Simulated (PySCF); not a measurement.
# One shape, several levels: KI (Potassium Iodide)

Aim: a comparison of 6 runs (B3LYP/def2-TZVPPD, BLYP/def2-TZVPPD, M06-L/def2-TZVPPD, r2SCAN/def2-TZVPPD, wB97X/def2-TZVPPD, CCSD(T)/def2-TZVPPD) of KI (Potassium Iodide). Input form: a Python script.

The results are computed with PySCF 2.14.0.

1 further run of the same task is left out (set aside as unsound or not needed).

## Step 1: Starting point

KI: 2 atoms, total charge 0, spin state singlet. SMILES: `[K][I]`. The bond length is the measured one.

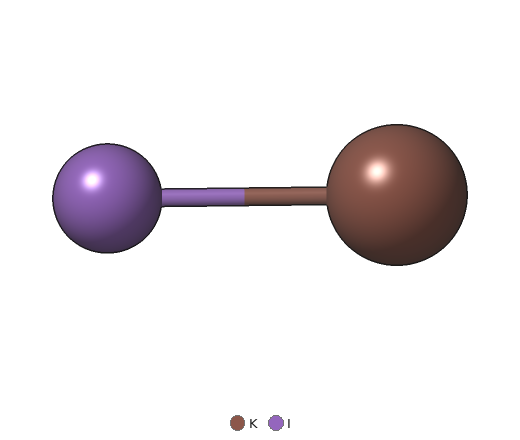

Viewed from a chosen angle; potassium brown, iodine purple.

## Step 2: The energy at B3LYP/def2-TZVPPD (core potential) (run 1)

The input, mol.xyz:

```xyz
2
IK
K      0.000000     0.000000     0.000000
I      0.000000     0.000000     3.047844
```

The input, job.py:

```python
from pyscf import gto, dft

mol = gto.M(
    atom='mol.xyz',
    max_memory=1860,
    verbose=4,
    basis='def2-tzvppd',
    ecp={'I': 'def2-svp'},
)

mf = dft.RKS(mol, xc='b3lyp')
mf.grids.level = 5
mf.conv_tol = 1e-10
mf.kernel()
if not mf.converged:
    mf = mf.newton().run(mf.mo_coeff, mf.mo_occ)

e_tot = mf.e_tot
print(f'total energy: {e_tot:.8f} hartree')
```

Started as:

```sh
OMP_NUM_THREADS=1 python job.py
```

The log of the run:

```text
PySCF version 2.14.0

[INPUT] num. atoms = 2
[INPUT] num. electrons = 44
[INPUT] charge = 0
[INPUT] spin (= nelec alpha-beta = 2S) = 0
[INPUT] symmetry False subgroup None
[INPUT] Mole.unit = angstrom
[INPUT] Symbol           X                Y                Z      unit          X                Y                Z       unit  Magmom
[INPUT]  1 K      0.000000000000   0.000000000000   0.000000000000 AA    0.000000000000   0.000000000000   0.000000000000 Bohr   0.0
[INPUT]  2 I      0.000000000000   0.000000000000   3.047844000000 AA    0.000000000000   0.000000000000   5.759590430399 Bohr   0.0

nuclear repulsion = 82.4711419570687
number of shells = 33
number of NR pGTOs = 172
number of NR cGTOs = 95
basis = def2-tzvppd
ecp = {'I': 'def2-svp'}

******** <class 'pyscf.dft.rks.RKS'> ********
method = RKS
initial guess = minao
damping factor = 0
level_shift factor = 0
DIIS = <class 'pyscf.scf.diis.CDIIS'>
diis_start_cycle = 1
diis_space = 8
diis_damp = 0
SCF conv_tol = 1e-10
SCF conv_tol_grad = None
SCF max_cycles = 50
direct_scf = True
direct_scf_tol = 1e-13
XC library pyscf.dft.libxc version 7.0.0
    S. Lehtola, C. Steigemann, M. J.T. Oliveira, and M. A.L. Marques.,  SoftwareX 7, 1–5 (2018)
XC functionals = b3lyp
    P. J. Stephens, F. J. Devlin, C. F. Chabalowski, and M. J. Frisch.,  J. Phys. Chem. 98, 11623 (1994)
radial grids:
    Treutler-Ahlrichs [JCP 102, 346 (1995); DOI:10.1063/1.469408] (M4) radial grids

becke partition: Becke, JCP 88, 2547 (1988); DOI:10.1063/1.454033
pruning grids: <function nwchem_prune>
grids dens level: 5
symmetrized grids: False
atomic radii adjust function: <function treutler_atomic_radii_adjust>
small_rho_cutoff = 0
Set gradient conv threshold to 1e-05
Initial guess from minao.
tot grids = 89976
init E= -855.499762646206
  HOMO = -1.00502270044837  LUMO = -0.421647993969088  gap/eV = 15.87443
cycle= 1 E= -895.937992542046  delta_E= -40.4  |g|= 3.44  |ddm|= 19.1
  HOMO = -0.0187479200347991  LUMO = 0.000691778090149503  gap/eV = 0.52898
cycle= 2 E= -890.864729592545  delta_E= 5.07  |g|= 4.12  |ddm|= 9.58
  HOMO = -0.619405195102988  LUMO = -0.186707559282  gap/eV = 11.77430
cycle= 3 E= -897.553331621962  delta_E= -6.69  |g|= 0.812  |ddm|= 6.33
  HOMO = -0.170315775444925  LUMO = -0.0706856279023097  gap/eV = 2.71107
cycle= 4 E= -897.798501811235  delta_E= -0.245  |g|= 0.376  |ddm|= 2.02
  HOMO = -0.168944400584819  LUMO = -0.0666811571783188  gap/eV = 2.78272
cycle= 5 E= -897.821914470849  delta_E= -0.0234  |g|= 0.149  |ddm|= 0.374
  HOMO = -0.191058521308516  LUMO = -0.0677918636981011  gap/eV = 3.35426
cycle= 6 E= -897.826155158557  delta_E= -0.00424  |g|= 0.0213  |ddm|= 0.172
  HOMO = -0.196628153548116  LUMO = -0.0662243881118706  gap/eV = 3.54847
cycle= 7 E= -897.826229229593  delta_E= -7.41e-05  |g|= 0.00951  |ddm|= 0.0464
  HOMO = -0.194818686005044  LUMO = -0.0660677610526677  gap/eV = 3.50349
cycle= 8 E= -897.826258828128  delta_E= -2.96e-05  |g|= 0.0006  |ddm|= 0.0152
  HOMO = -0.194671049870782  LUMO = -0.0659868480183798  gap/eV = 3.50168
cycle= 9 E= -897.826258936946  delta_E= -1.09e-07  |g|= 0.00022  |ddm|= 0.00116
  HOMO = -0.19463288556183  LUMO = -0.0659820700866469  gap/eV = 3.50077
cycle= 10 E= -897.826258951889  delta_E= -1.49e-08  |g|= 1.92e-05  |ddm|= 0.000311
  HOMO = -0.194632894588138  LUMO = -0.0659763122214257  gap/eV = 3.50092
cycle= 11 E= -897.82625895204  delta_E= -1.51e-10  |g|= 3.62e-06  |ddm|= 5.4e-05
  HOMO = -0.194632264075758  LUMO = -0.0659757136319755  gap/eV = 3.50092
cycle= 12 E= -897.826258952043  delta_E= -2.73e-12  |g|= 4.46e-07  |ddm|= 5.86e-06
  HOMO = -0.194632214165908  LUMO = -0.0659756817237044  gap/eV = 3.50092
Extra cycle  E= -897.826258952047  delta_E= -4.43e-12  |g|= 5.82e-07  |ddm|= 1.15e-06
converged SCF energy = -897.826258952047
total energy: -897.82625895 hartree
```

It took 8.7 s on 1 thread of Arm Neoverse V2, shared host; peak memory 0.45 GiB.

## Step 3: A single-point energy at BLYP/def2-TZVPPD (core potential) (run 2)

Edit mol.xyz of step 2 so:

```diff
@@ -1,3 +1,3 @@
 2
-IK
+
 K      0.000000     0.000000     0.000000
```

The input, run.py:

```python
# Potassium Iodide
from pyscf import gto, dft

molecule = gto.M(
    atom='mol.xyz',
    charge=0,
    verbose=4,
    basis='def2-tzvppd',
    max_memory=1860,
    ecp={'I': 'def2-svp'},
    spin=0,
)

mf = dft.RKS(molecule)
mf.xc = 'blyp'
mf.conv_tol = 1e-10
mf.grids.level = 5
mf.kernel()
if not mf.converged:
    mf = mf.newton().run(mf.mo_coeff, mf.mo_occ)

e_tot = mf.e_tot
print('E = %.10f Eh' % e_tot)
```

Started as:

```sh
OMP_NUM_THREADS=1 python run.py
```

The log of the run:

```text
PySCF version 2.14.0

[INPUT] num. atoms = 2
[INPUT] num. electrons = 44
[INPUT] charge = 0
[INPUT] spin (= nelec alpha-beta = 2S) = 0
[INPUT] symmetry False subgroup None
[INPUT] Mole.unit = angstrom
[INPUT] Symbol           X                Y                Z      unit          X                Y                Z       unit  Magmom
[INPUT]  1 K      0.000000000000   0.000000000000   0.000000000000 AA    0.000000000000   0.000000000000   0.000000000000 Bohr   0.0
[INPUT]  2 I      0.000000000000   0.000000000000   3.047844000000 AA    0.000000000000   0.000000000000   5.759590430399 Bohr   0.0

nuclear repulsion = 82.4711419570687
number of shells = 33
number of NR pGTOs = 172
number of NR cGTOs = 95
basis = def2-tzvppd
ecp = {'I': 'def2-svp'}

******** <class 'pyscf.dft.rks.RKS'> ********
method = RKS
initial guess = minao
damping factor = 0
level_shift factor = 0
DIIS = <class 'pyscf.scf.diis.CDIIS'>
diis_start_cycle = 1
diis_space = 8
diis_damp = 0
SCF conv_tol = 1e-10
SCF conv_tol_grad = None
SCF max_cycles = 50
direct_scf = True
direct_scf_tol = 1e-13
XC library pyscf.dft.libxc version 7.0.0
    S. Lehtola, C. Steigemann, M. J.T. Oliveira, and M. A.L. Marques.,  SoftwareX 7, 1–5 (2018)
XC functionals = blyp
    A. D. Becke.,  Phys. Rev. A 38, 3098 (1988)
    C. Lee, W. Yang, and R. G. Parr.,  Phys. Rev. B 37, 785 (1988)
    B. Miehlich, A. Savin, H. Stoll, and H. Preuss.,  Chem. Phys. Lett. 157, 200 (1989)
radial grids:
    Treutler-Ahlrichs [JCP 102, 346 (1995); DOI:10.1063/1.469408] (M4) radial grids

becke partition: Becke, JCP 88, 2547 (1988); DOI:10.1063/1.454033
pruning grids: <function nwchem_prune>
grids dens level: 5
symmetrized grids: False
atomic radii adjust function: <function treutler_atomic_radii_adjust>
small_rho_cutoff = 0
Set gradient conv threshold to 1e-05
[... 1 set-up line as earlier in the session ...]
tot grids = 89976
init E= -855.608850842185
  HOMO = -0.938076492480275  LUMO = -0.447316000824979  gap/eV = 13.35427
cycle= 1 E= -895.478603429833  delta_E= -39.9  |g|= 3.73  |ddm|=   19
  HOMO = -0.0267409718742541  LUMO = -0.00242057268005923  gap/eV = 0.66179
cycle= 2 E= -889.206290107163  delta_E= 6.27  |g|= 5.06  |ddm|= 10.7
  HOMO = -0.552584731935585  LUMO = -0.175430259904579  gap/eV = 10.26290
cycle= 3 E= -897.403565895458  delta_E= -8.2  |g|= 0.766  |ddm|= 6.99
  HOMO = -0.104685725067673  LUMO = -0.0782937075016719  gap/eV = 0.71816
cycle= 4 E= -897.332441846128  delta_E= 0.0711  |g|= 0.926  |ddm|= 3.37
  HOMO = -0.173793416800565  LUMO = -0.069936767413896  gap/eV = 2.82608
cycle= 5 E= -897.649566906923  delta_E= -0.317  |g|= 0.143  |ddm|= 2.45
  HOMO = -0.161054182166775  LUMO = -0.0764948242830528  gap/eV = 2.30098
cycle= 6 E= -897.652955820986  delta_E= -0.00339  |g|= 0.105  |ddm|= 0.266
  HOMO = -0.15708991364797  LUMO = -0.0764518376346455  gap/eV = 2.19427
cycle= 7 E= -897.655021478889  delta_E= -0.00207  |g|= 0.014  |ddm|= 0.0747
  HOMO = -0.160142662345682  LUMO = -0.076590751090539  gap/eV = 2.27356
cycle= 8 E= -897.655110253478  delta_E= -8.88e-05  |g|= 0.00309  |ddm|= 0.0411
  HOMO = -0.159786658637547  LUMO = -0.076598621466963  gap/eV = 2.26366
cycle= 9 E= -897.655113107528  delta_E= -2.85e-06  |g|= 0.000419  |ddm|= 0.00558
  HOMO = -0.159879303988462  LUMO = -0.0766083615729851  gap/eV = 2.26592
cycle= 10 E= -897.655113162288  delta_E= -5.48e-08  |g|= 6e-05  |ddm|= 0.000848
  HOMO = -0.159880728721839  LUMO = -0.0766105046148276  gap/eV = 2.26590
cycle= 11 E= -897.65511316305  delta_E= -7.62e-10  |g|= 1.09e-05  |ddm|= 9e-05
  HOMO = -0.159878818361842  LUMO = -0.0766102074638289  gap/eV = 2.26585
cycle= 12 E= -897.655113163086  delta_E= -3.64e-11  |g|= 1.39e-06  |ddm|= 2.39e-05
  HOMO = -0.159878974015733  LUMO = -0.0766103483530532  gap/eV = 2.26585
Extra cycle  E= -897.655113163087  delta_E= -7.96e-13  |g|= 2.26e-06  |ddm|= 4.05e-06
converged SCF energy = -897.655113163087
E = -897.6551131631 Eh
```

It took 7.8 s on 1 thread of Arm Neoverse V2, shared host; peak memory 0.45 GiB.

Runs 3 to 5 aren't shown in full; the table further down has their settings and results.

## Step 4: The energy at CCSD(T)/def2-TZVPPD (core potential) (run 6)

The input, job.py:

```python
from pyscf import gto, scf, cc

mol = gto.Mole()
mol.atom = '''
K        0.000000       0.000000       0.000000
I        0.000000       0.000000       3.047844
'''
mol.ecp = {'I': 'def2-svp'}
mol.basis = 'def2-tzvppd'
mol.verbose = 3
mol.max_memory = 1860
mol.build()

hf = scf.RHF(mol)
hf.conv_tol = 1e-10
hf.kernel()
if not hf.converged:
    hf = hf.newton().run(hf.mo_coeff, hf.mo_occ)

mycc = cc.CCSD(hf, frozen=9)
mycc.kernel()
e_t = mycc.ccsd_t()
e_final = mycc.e_tot + e_t
print('Final energy', e_final)
```

Started as:

```sh
OMP_NUM_THREADS=1 python job.py
```

The log of the run:

```text
converged SCF energy = -895.908313406227
E(CCSD) = -896.5513771957812  E_corr = -0.6430637895539985
CCSD(T) correction = -0.0117186835668058
Final energy -896.563095879348
```

It took 48 s on 1 thread of Arm Neoverse V2, shared host; peak memory 0.54 GiB.

## Step 5: All runs side by side

```tsv
run	level	integration grid	frozen core orbitals	energy (Eh)	dipole moment (D) of the reference	HOMO energy (eV)	LUMO energy (eV)	wall time
1	B3LYP/def2-TZVPPD (core potential)	5	–	-897.826259	10.85	-5.30	-1.80	8.7 s
2	BLYP/def2-TZVPPD (core potential)	5	–	-897.655113	10.51	-4.35	-2.08	7.8 s
3	M06-L/def2-TZVPPD (core potential)	5	–	-897.874019	11.05	-4.37	-1.67	17 s
4	r2SCAN/def2-TZVPPD (core potential)	5	–	-897.796328	11.06	-4.69	-1.28	16 s
5	wB97X/def2-TZVPPD (core potential)	5	–	-897.767816	11.31	-7.63	-0.21	17 s
6	CCSD(T)/def2-TZVPPD (core potential)	–	9	-896.563096	11.56	-7.82	-0.45	48 s
```

## Step 6: Results

| quantity | value |
| --- | --- |
| run 6: total energy | -896.56310 Eh |
| run 6: dipole moment (Hartree–Fock density) | 11.56 D |
| run 6: HOMO energy (Hartree–Fock orbitals) | -7.82 eV |
| run 6: LUMO energy (Hartree–Fock orbitals) | -0.45 eV |
| run 6: HOMO–LUMO gap (Hartree–Fock orbitals) | 7.37 eV |
| run 6: correlation energy (9 core orbitals frozen) | -654.8 mEh |
| run 6: (T) correction | -11.72 mEh |
| run 6: T1 diagnostic | 0.005 |

What this shows: Over runs 1, 2, 3, 4, 5 the dipole moment (its size) runs from 10.51 D (BLYP/def2-TZVPPD) to 11.31 D (wB97X/def2-TZVPPD). Over runs 1, 2, 3, 4, 5 the HOMO–LUMO gap runs from 2.27 eV (BLYP/def2-TZVPPD) to 7.41 eV (wB97X/def2-TZVPPD). Totals of different functionals can't be ranked against each other. All runs together took 1.9 min, the longest 48 s.
